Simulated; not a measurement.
# C2HSi (doublet): correlated methods under varied settings at distance C2–Si3 = 2.670 Å

Aim: run C2HSi (doublet) at one geometry under a spread of methods and options, and see what each costs and gives.

Method: the settings change from run to run; program: unnamed code, Gaussian basis.

21 further runs of the same task are left out: 16 that didn't finish, 5 set aside as unsound or not needed.

### 1 The geometry

The geometry derives from a PBE0/def2-TZVP stationary point (not a proven minimum). One bond is set to the value named and the two fragments are kept rigid.

4 atoms, charge 0, spin multiplicity 2.

Atoms are counted from 1 here; the program's logs count them from 0.

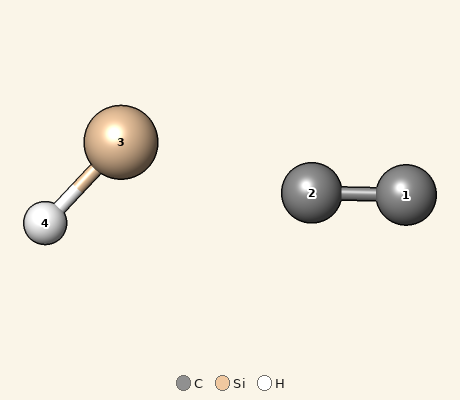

The geometry (carbon grey, silicon light orange, hydrogen white); atoms are numbered from 1 in the order of the file.

### 2 NEVPT2(7,7)/6-31G

The input, in.yaml:

```yaml
crystal:
  periodic: [false, false, false]
  atoms:
    - {symbol: C, position_ang: [0.000000, 0.084853, 2.448677]}
    - {symbol: C, position_ang: [0.000000, 0.209203, 1.177632]}
    - {symbol: Si, position_ang: [0.000000, -0.163354, -1.466248]}
    - {symbol: H, position_ang: [0.000000, 1.047733, -2.355481]}
basis:
  gaussian: {orbitals: 6-31G}
magnetization: {spin_polarized: false, initial_magnetization: 1}
correlation: {method: sc_nevpt2, electrons: all, active_space: {window: {electrons: 7, orbitals: 7}}}
```

Run with:

```bash
dft run in.yaml --threads 1 --pin off --events-out ev --progress --plain --max-ram 2393MiB
```

Log:

```text
Functional definition: HF
  name "HF"
  cite "Fock, Z. Phys. 61, 126 (1930) doi:10.1007/BF01340294"
  parent pbe
  exchange = exact_x
  correlation = 0
426 factors; integrals over basis functions are off by at most 2.3e-4 eV
mean field evaluation 1: about -9921.3475 eV, gradient 2.8e1 eV
mean field evaluation 2: about -9921.3573 eV, gradient 2.8e1 eV
mean field evaluation 4: about -9926.6855 eV, gradient 8.3e0 eV
mean field evaluation 8: about -9928.0303 eV, gradient 2.0e0 eV
mean field evaluation 16: about -9928.1339 eV, gradient 2.9e-1 eV
mean field evaluation 32: about -9928.5044 eV, gradient 2.0e-5 eV
mean field evaluation 64: about -9928.5044 eV, gradient 6.7e-2 eV
mean field evaluation 96: about -9923.3062 eV, gradient 2.7e-6 eV
mean field evaluation 128: about -9928.5069 eV, gradient 1.1e-1 eV
mean field evaluation 160: about -9927.8683 eV, gradient 4.9e0 eV
mean field evaluation 192: about -9924.4003 eV, gradient 7.5e0 eV
mean field evaluation 224: about -9928.1242 eV, gradient 1.1e-6 eV
mean field -9928.50442655 eV, -364.8658078937 hartree, gradient 3.1e-6 eV, S^2 0.750000; 21 other end points of the search recorded, 0 dependent functions left out
reference -9928.50442655 eV, -364.8658078937 hartree; 14, 13 occupied and 19, 20 virtual orbitals, 426 factors
state -9931.89760240 eV, -364.9905048061 hartree
state -9931.89760240 eV, -364.9905048061 hartree; corrected -9934.93067100 eV, -365.1019680214 hartree
Total energy: -9934.93067100 eV, -365.1019680214 hartree
```

It took 11 s on 1 thread of Arm Neoverse V2, shared host.

From the report: 625 determinants; active occupations 1.88, 1.88, 1.86, 1.00, 0.13, 0.12, 0.12.

### 3 MP2 on UHF/STO-3G

The input, in.yaml:

```yaml
crystal:
  periodic: [false, false, false]
  atoms:
    - {symbol: C, position_ang: [0.000000, 0.084853, 2.448677]}
    - {symbol: C, position_ang: [0.000000, 0.209203, 1.177632]}
    - {symbol: Si, position_ang: [0.000000, -0.163354, -1.466248]}
    - {symbol: H, position_ang: [0.000000, 1.047733, -2.355481]}
basis:
  gaussian: {orbitals: STO-3G}
magnetization: {spin_polarized: true, initial_magnetization: 1}
correlation: {method: mp2, electrons: outside_noble_gas}
```

Launched as before.

Log, shortened:

```text
Functional definition: HF
  name "HF"
  cite "Fock, Z. Phys. 61, 126 (1930) doi:10.1007/BF01340294"
  parent pbe
[...]
239 factors; integrals over basis functions are off by at most 2.8e-5 eV
[...]
mean field -9813.71176260 eV, -360.6472553027 hartree, gradient 2.7e-6 eV, S^2 2.263826; 18 other end points of the search recorded, 0 dependent functions left out
7 core orbitals not correlated: weight in the atoms' cores, before any rotation towards them, 1.000 or more for the frozen orbitals, at most 0.000 for the correlated occupied ones
reference -9813.71176260 eV, -360.6472553027 hartree; 7, 6 occupied and 6, 7 virtual orbitals, 239 factors
second order -2.33464627 eV of doubles, -0.00000000 eV of singles
Total energy: -9816.04640887 eV, -360.7330519708 hartree
```

It took 0.66 s on 1 thread of Arm Neoverse V2, shared host.

From the report: ⟨S²⟩ of the determinant 2.264 (pure doublet: 0.75). The determinant is far from a pure spin state, so its energy mixes those of several spin states (harmless only where they are near-degenerate, as at dissociation).

### 4 CISD/cc-pVDZ

Edit in.yaml of step 3 so:

```diff
@@ -8,4 +8,6 @@
 basis:
-  gaussian: {orbitals: STO-3G}
-magnetization: {spin_polarized: true, initial_magnetization: 1}
-correlation: {method: mp2, electrons: outside_noble_gas}
+  gaussian: {orbitals: cc-pVDZ}
+magnetization: {spin_polarized: false, initial_magnetization: 1}
+correlation: {active_space: {ras: {orbitals: [6, 1, 37], electrons: 13, max_holes: 2, max_particles: 2}, fixed_orbitals: true}}
+scf: {lower_state_search: off}
+output: {forces: true}
```

The command is unchanged.

Log, shortened:

```text
Functional definition: HF
  name "HF"
  cite "Fock, Z. Phys. 61, 126 (1930) doi:10.1007/BF01340294"
  parent pbe
[...]
497 factors; integrals over basis functions are off by at most 1.2e-3 eV
[...]
mean field -9930.77694538 eV, -364.9493214205 hartree, gradient 1.4e-6 eV, S^2 0.750000; 0 other end points of the search recorded, 0 dependent functions left out
reference -9930.77694538 eV, -364.9493214205 hartree; 14, 13 occupied and 37, 38 virtual orbitals, 497 factors
state -9938.62641761 eV, -365.2377842044 hartree
[...]
Total energy: -9938.62641761 eV, -365.2377842044 hartree
Atom 0 at     0.000000     0.084853     2.448677 Å, force     0.000000    -0.265313     2.583909 eV/Å
Atom 1 at     0.000000     0.209203     1.177632 Å, force    -0.000000     0.419945    -5.477771 eV/Å
Atom 2 at     0.000000    -0.163354    -1.466248 Å, force    -0.000000    -1.120404     2.388328 eV/Å
Atom 3 at     0.000000     1.047733    -2.355481 Å, force    -0.000000     0.965772     0.505533 eV/Å
Dipole moment:    -0.000000     0.038660    -1.405962 e Å
Checks for a lower state left out: starts, cluster_reference, orbital_swaps, neighbouring_geometries, increment
```

It took 7 s on 1 thread of Arm Neoverse V2, shared host.

From the report: 67,617 determinants.

### 5 CCSD(T) on ROHF/cc-pVDZ

The input, in.yaml:

```yaml
crystal:
  periodic: [false, false, false]
  atoms:
    - {symbol: C, position_ang: [0.000000, 0.084853, 2.448677]}
    - {symbol: C, position_ang: [0.000000, 0.209203, 1.177632]}
    - {symbol: Si, position_ang: [0.000000, -0.163354, -1.466248]}
    - {symbol: H, position_ang: [0.000000, 1.047733, -2.355481]}
basis:
  gaussian: {orbitals: cc-pVDZ, fitting: {mean_field: def2-universal-jkfit}, point_charges: [{charge: 1.00, position_ang: [4.366, -0.521, 0.440]}]}
magnetization: {spin_polarized: false, initial_magnetization: 1}
correlation: {method: ccsd_t, electrons: outside_noble_gas}
accuracy: high
scf: {omitted_lower_state_checks: [cluster_reference]}
```

Same command.

Log, shortened:

```text
Functional definition: HF
  name "HF"
  cite "Fock, Z. Phys. 61, 126 (1930) doi:10.1007/BF01340294"
  parent pbe
[...]
296 factors; integrals over basis functions are off by at most 3.7e-1 eV
[...]
mean field -9930.81125975 eV, -364.9505824503 hartree, gradient 1.1e-8 eV, S^2 0.750000; 12 other end points of the search recorded, 0 dependent functions left out
7 core orbitals not correlated: weight in the atoms' cores, before any rotation towards them, 1.000 or more for the frozen orbitals, at most 0.000 for the correlated occupied ones
reference -9930.81125975 eV, -364.9505824503 hartree; 7, 6 occupied and 37, 38 virtual orbitals, 296 factors
second order -7.58181696 eV of doubles, -0.04359189 eV of singles
cycle   1  -8.34270075 eV  change   -7.2e-1 eV  update   1.1e-1
[...]
cycle 129  -8.91877545 eV  change   2.4e-10 eV  update  9.7e-10
perturbative correction -0.42707422 eV, -0.0156946881 hartree
Total energy: -9940.15710942 eV, -365.2940360908 hartree
Checks for a lower state left out: cluster_reference
```

Wall time 11 s (1 thread of Arm Neoverse V2, shared host).

From the report: correlation -9.3458 eV; T1 0.039; largest double amplitude 0.08.

### 6 BCCD(T)/6-31G

The input, in.yaml:

```yaml
crystal:
  periodic: [false, false, false]
  atoms:
    - {symbol: C, position_ang: [0.000000, 0.084853, 2.448677]}
    - {symbol: C, position_ang: [0.000000, 0.209203, 1.177632]}
    - {symbol: Si, position_ang: [0.000000, -0.163354, -1.466248]}
    - {symbol: H, position_ang: [0.000000, 1.047733, -2.355481]}
basis:
  gaussian: {orbitals: 6-31G}
magnetization: {spin_polarized: true, initial_magnetization: 1}
hamiltonian: {xc: {name: r2SCAN}}
correlation: {method: bccd_t, electrons: outside_noble_gas}
```

Launched as before.

Log, shortened:

```text
Functional definition: r2SCAN
  name "r2SCAN"
  cite "Furness, Kaplan, Ning, Perdew & Sun, J. Phys. Chem. Lett. 11, 8208 (2020) doi:10.1021/acs.jpclett.0c02405"
  cite "Furness, Kaplan, Ning, Perdew & Sun, J. Phys. Chem. Lett. 11, 9248 (2020) doi:10.1021/acs.jpclett.0c03077"
  parent r2scan
[...]
426 factors; integrals over basis functions are off by at most 2.3e-4 eV
[...]
mean field -9955.04825392 eV, -365.8412755575 hartree, gradient 4.5e-6 eV, S^2 0.851971; 11 other end points of the search recorded, 0 dependent functions left out
7 core orbitals not correlated: weight in the atoms' cores, before any rotation towards them, 1.000 or more for the frozen orbitals, at most 0.000 for the correlated occupied ones
reference -9927.70379181 eV, -364.8363851095 hartree; 7, 6 occupied and 19, 20 virtual orbitals, 426 factors
second order -6.97436013 eV of doubles, -0.51235917 eV of singles
cycle   1  -6.72801265 eV  change    7.5e-1 eV  update   1.6e-1
[...]
cycle  21  -7.56224488 eV  change    6.4e-7 eV  update   1.1e-5
perturbative correction -0.36612155 eV, -0.0134547189 hartree
Total energy: -9935.63215824 eV, -365.1277472021 hartree
```

Run time: 19 s. Hardware: 1 thread of Arm Neoverse V2, shared host.

From the report: ⟨S²⟩ of the determinant 0.852 (pure doublet: 0.75); correlation -7.9284 eV; largest double amplitude 0.12.

### 7 BCCD(T) on ROHF/6-31G*

The input, in.yaml:

```yaml
crystal:
  periodic: [false, false, false]
  atoms:
    - {symbol: C, position_ang: [0.000000, 0.084853, 2.448677]}
    - {symbol: C, position_ang: [0.000000, 0.209203, 1.177632]}
    - {symbol: Si, position_ang: [0.000000, -0.163354, -1.466248]}
    - {symbol: H, position_ang: [0.000000, 1.047733, -2.355481]}
basis:
  gaussian: {orbitals: "6-31G*"}
magnetization: {spin_polarized: false, initial_magnetization: 1}
hamiltonian: {pseudopotentials: {relativity: scalar}}
correlation: {method: bccd_t, electrons: valence, diis_vectors: 12}
```

Launched as before.

Log, shortened:

```text
Functional definition: HF
  name "HF"
  cite "Fock, Z. Phys. 61, 126 (1930) doi:10.1007/BF01340294"
  parent pbe
[...]
483 factors; integrals over basis functions are off by at most 1.3e-3 eV
[...]
mean field -9945.55459222 eV, -365.4923899252 hartree, gradient 2.4e-6 eV, S^2 0.750000; 20 other end points of the search recorded, 0 dependent functions left out
[...]
determinant -9945.55459222 eV, -365.4923899252 hartree, with singles and doubles -9954.18658185 eV, -365.8096096932 hartree
determinant -9945.48349424 eV, -365.4897771225 hartree, with singles and doubles -9954.12030071 eV, -365.8071739060 hartree
determinant -9945.03886922 eV, -365.4734374545 hartree, with singles and doubles -9954.37134524 eV, -365.8163996222 hartree
determinant -9945.03493947 eV, -365.4732930387 hartree, with singles and doubles -9954.34130277 eV, -365.8152955818 hartree
[...]
determinant -9945.03886922 eV, -365.4734374545 hartree, with singles and doubles -9954.38794660 eV, -365.8170097109 hartree
determinant -9945.03493947 eV, -365.4732930387 hartree, with singles and doubles -9954.38366476 eV, -365.8168523564 hartree
determinant -9944.99567587 eV, -365.4718501282 hartree, with singles and doubles -9954.38180028 eV, -365.8167838379 hartree
[...]
unrestricted determinant -9946.06650981 eV, -365.5112025496 hartree, S^2 2.1296
7 core orbitals not correlated: weight in the atoms' cores, before any rotation towards them, 1.000 or more for the frozen orbitals, at most 0.000 for the correlated occupied ones
reference -9945.03886922 eV, -365.4734374545 hartree; 7, 6 occupied and 37, 38 virtual orbitals, 483 factors
second order -8.34736437 eV of doubles, -0.07249990 eV of singles
cycle   1  -9.28105007 eV  change    6.8e-2 eV  update   2.4e-2
[...]
cycle  21  -9.30264897 eV  change   -8.4e-6 eV  update   8.0e-6
perturbative correction -0.59576084 eV, -0.0218938069 hartree
Total energy: -9954.93727903 eV, -365.8371973057 hartree
Relativity: scalar
```

Run time: 24 s. Hardware: 1 thread of Arm Neoverse V2, shared host.

From the report: correlation -9.8984 eV; largest double amplitude 0.11.

### 8 BCCD(T) on ROHF/cc-pVDZ

Edit in.yaml of step 7 so:

```diff
@@ -8,5 +8,5 @@
 basis:
-  gaussian: {orbitals: "6-31G*"}
+  gaussian: {orbitals: cc-pVDZ}
 magnetization: {spin_polarized: false, initial_magnetization: 1}
-hamiltonian: {pseudopotentials: {relativity: scalar}}
-correlation: {method: bccd_t, electrons: valence, diis_vectors: 12}
+correlation: {method: bccd_t, electrons: outside_noble_gas}
+scf: {omitted_lower_state_checks: [cluster_reference]}
```

The command is unchanged.

Log, shortened:

```text
Functional definition: HF
  name "HF"
  cite "Fock, Z. Phys. 61, 126 (1930) doi:10.1007/BF01340294"
  parent pbe
[...]
497 factors; integrals over basis functions are off by at most 1.2e-3 eV
[...]
mean field -9930.77694538 eV, -364.9493214205 hartree, gradient 1.4e-6 eV, S^2 0.750000; 17 other end points of the search recorded, 0 dependent functions left out
7 core orbitals not correlated: weight in the atoms' cores, before any rotation towards them, 1.000 or more for the frozen orbitals, at most 0.000 for the correlated occupied ones
reference -9930.77694538 eV, -364.9493214205 hartree; 7, 6 occupied and 37, 38 virtual orbitals, 497 factors
second order -7.60762237 eV of doubles, -0.04345490 eV of singles
cycle   1  -8.39951691 eV  change   -7.5e-1 eV  update   1.1e-1
[...]
cycle  28  -8.91184550 eV  change   -4.7e-6 eV  update   6.9e-6
perturbative correction -0.45260486 eV, -0.0166329220 hartree
Total energy: -9940.14139575 eV, -365.2934586240 hartree
Checks for a lower state left out: cluster_reference
```

It took 4.5 s on 1 thread of Arm Neoverse V2, shared host.

From the report: correlation -9.3645 eV; largest double amplitude 0.10.

### 9 CCSD(T) on UHF/cc-pVDZ

The input, in.yaml:

```yaml
crystal:
  periodic: [false, false, false]
  atoms:
    - {symbol: C, position_ang: [0.000000, 0.084853, 2.448677]}
    - {symbol: C, position_ang: [0.000000, 0.209203, 1.177632]}
    - {symbol: Si, position_ang: [0.000000, -0.163354, -1.466248]}
    - {symbol: H, position_ang: [0.000000, 1.047733, -2.355481]}
basis:
  gaussian: {orbitals: cc-pVDZ, fitting: {mean_field: def2-universal-jkfit}}
magnetization: {spin_polarized: true, initial_magnetization: 1}
correlation: {method: ccsd_t, electrons: valence}
```

Launched as before.

Log, shortened:

```text
Functional definition: HF
  name "HF"
  cite "Fock, Z. Phys. 61, 126 (1930) doi:10.1007/BF01340294"
  parent pbe
[...]
296 factors; integrals over basis functions are off by at most 3.7e-1 eV
[...]
mean field -9931.22422376 eV, -364.9657585975 hartree, gradient 2.9e-6 eV, S^2 2.105969; 35 other end points of the search recorded, 0 dependent functions left out
determinant -9931.22422376 eV, -364.9657585975 hartree, with singles and doubles -9939.78031367 eV, -365.2801891022 hartree
determinant -9931.03259882 eV, -364.9587165110 hartree, with singles and doubles -9939.62766774 eV, -365.2745794679 hartree
determinant -9930.98847021 eV, -364.9570948145 hartree, with singles and doubles -9939.54702417 eV, -365.2716158713 hartree
determinant -9930.97082293 eV, -364.9564462887 hartree, with singles and doubles -9939.69197006 eV, -365.2769425345 hartree
[...]
determinant -9930.97082293 eV, -364.9564462887 hartree, with singles and doubles -9939.74821599 eV, -365.2790095344 hartree
determinant -9930.91228848 eV, -364.9542951877 hartree, with singles and doubles -9939.63740468 eV, -365.2749372936 hartree
determinant -9930.53527973 eV, -364.9404403715 hartree, with singles and doubles -9939.90657115 eV, -365.2848289792 hartree
determinant -9931.17158606 eV, -364.9638241977 hartree, with singles and doubles -9939.83770158 eV, -365.2822980690 hartree
7 core orbitals not correlated: weight in the atoms' cores, before any rotation towards them, 1.000 or more for the frozen orbitals, at most 0.000 for the correlated occupied ones
reference -9931.22422376 eV, -364.9657585975 hartree; 7, 6 occupied and 37, 38 virtual orbitals, 296 factors
second order -6.39097532 eV of doubles, -0.00000000 eV of singles
cycle   1  -8.64976807 eV  change   -2.0e-6 eV  update   5.2e-6
perturbative correction -0.46545469 eV, -0.0171051445 hartree
Total energy: -9940.33944652 eV, -365.3007368555 hartree
```

It took 38 s on 1 thread of Arm Neoverse V2, shared host.

From the report: ⟨S²⟩ of the determinant 2.106 (pure doublet: 0.75); correlation -9.1152 eV; T1 0.114; largest double amplitude 0.10. The determinant is far from a pure spin state, so its energy mixes those of several spin states (harmless only where they are near-degenerate, as at dissociation).

### 10 NEVPT2(5,8)/6-31G

The input, in.yaml:

```yaml
crystal:
  periodic: [false, false, false]
  atoms:
    - {symbol: C, position_ang: [0.000000, 0.084853, 2.448677]}
    - {symbol: C, position_ang: [0.000000, 0.209203, 1.177632]}
    - {symbol: Si, position_ang: [0.000000, -0.163354, -1.466248]}
    - {symbol: H, position_ang: [0.000000, 1.047733, -2.355481]}
basis:
  gaussian: {orbitals: 6-31G}
magnetization: {spin_polarized: false, initial_magnetization: 1}
correlation: {method: sc_nevpt2, electrons: outside_noble_gas, active_space: {window: {electrons: 5, orbitals: 8}}}
```

Same command.

Log, shortened:

```text
Functional definition: HF
  name "HF"
  cite "Fock, Z. Phys. 61, 126 (1930) doi:10.1007/BF01340294"
  parent pbe
[...]
426 factors; integrals over basis functions are off by at most 2.3e-4 eV
[...]
mean field -9928.50442655 eV, -364.8658078937 hartree, gradient 3.1e-6 eV, S^2 0.750000; 21 other end points of the search recorded, 0 dependent functions left out
reference -9928.50442655 eV, -364.8658078937 hartree; 14, 13 occupied and 19, 20 virtual orbitals, 426 factors
state -9931.11822679 eV, -364.9618632807 hartree
state -9931.11822679 eV, -364.9618632807 hartree; corrected -9934.38358790 eV, -365.0818630883 hartree
state -9931.01780854 eV, -364.9581729781 hartree
state -9931.01780854 eV, -364.9581729781 hartree; corrected -9933.88996062 eV, -365.0637226204 hartree
state -9931.11822679 eV, -364.9618632807 hartree; corrected -9934.38358790 eV, -365.0818630883 hartree
the orbitals are reached from a further start. From the first start the search ends at -9931.01772728 eV, -364.9581699921 hartree
Total energy: -9934.38358790 eV, -365.0818630883 hartree
```

It took 21 s on 1 thread of Arm Neoverse V2, shared host.

From the report: 790 determinants; active occupations 1.90, 1.90, 1.00, 0.10, 0.09, 0.01, 0.00, 0.00.

### 11 The runs in one table

```tsv
level	correlated	functions	energy (eV)	time
NEVPT2(7,7)/6-31G	all	33	-9934.9307	11 s
MP2 on UHF/STO-3G	outside noble gas	20	-9816.0464	0.66 s
CISD/cc-pVDZ	valence	51	-9938.6264	7 s
CCSD(T) on ROHF/cc-pVDZ (beside a point charge)	outside noble gas	51	-9940.1571	11 s
BCCD(T)/6-31G (on r2SCAN orbitals)	outside noble gas	33	-9935.6322	19 s
BCCD(T) on ROHF/6-31G* (relativity set)	valence	51	-9954.9373	24 s
BCCD(T) on ROHF/cc-pVDZ	outside noble gas	51	-9940.1414	4.5 s
CCSD(T) on UHF/cc-pVDZ	valence	51	-9940.3394	38 s
NEVPT2(5,8)/6-31G	outside noble gas	33	-9934.3836	21 s
```

### 12 Results

| quantity | value |
| --- | --- |
| runs | 9 |
| quickest | MP2 on UHF/STO-3G, 0.66 s |
| slowest | CCSD(T) on UHF/cc-pVDZ, 38 s |

Total energies in different bases, with other cores or another treatment of relativity can't be set against each other. CCSD(T) on UHF/cc-pVDZ took 58 times as long as MP2 on UHF/STO-3G; the jobs differ in more than the method.
